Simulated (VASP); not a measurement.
# Neighbours in AlPt, shell by shell

AlPt (space group P2₁3, No. 198), with a = 4.897 Å. The picture shows the structure after relaxing cell and atoms with rev-vdW-DF2 in VASP.

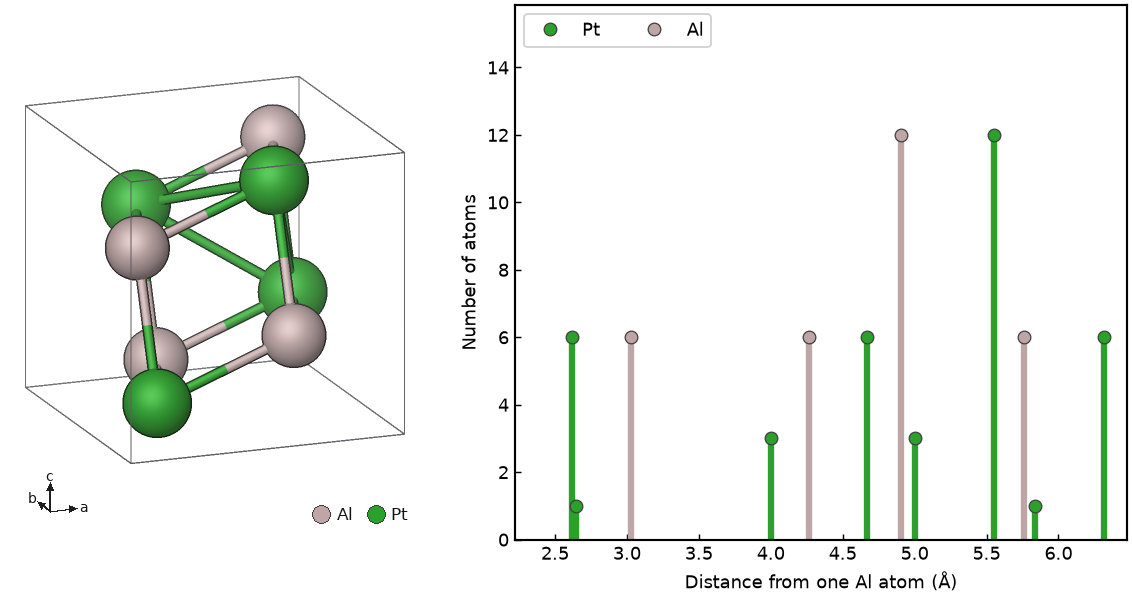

Counting outward from one Al, the atoms come in shells: 6 Pt at 2.62 Å, 1 Pt at 2.64 Å, 6 Al at 3.03 Å and 3 Pt at 4.00 Å. These are the distances at which a pair distribution function of the crystal peaks. The nearest other Al atoms lie 3.03 Å away, 1.16 times as far as the first shell.

```
distance (Å)  element  atoms
       2.616       Pt      6
       2.645       Pt      1
       3.029       Al      6
       4.003       Pt      3
       4.266       Al      6
       4.669       Pt      6
       4.905       Al     12
       5.005       Pt      3
       5.552       Pt     12
       5.759       Al      6
       5.838       Pt      1
       6.313       Pt      6
```

The run (VASP, cell relaxation, rev-vdW-DF2, AlPt, 8 atoms, k-mesh 4×4×4, cutoff 520 eV) took 3.9 min on 8 MPI ranks of Intel Xeon Platinum 8559C (Emerald Rapids), shared host.
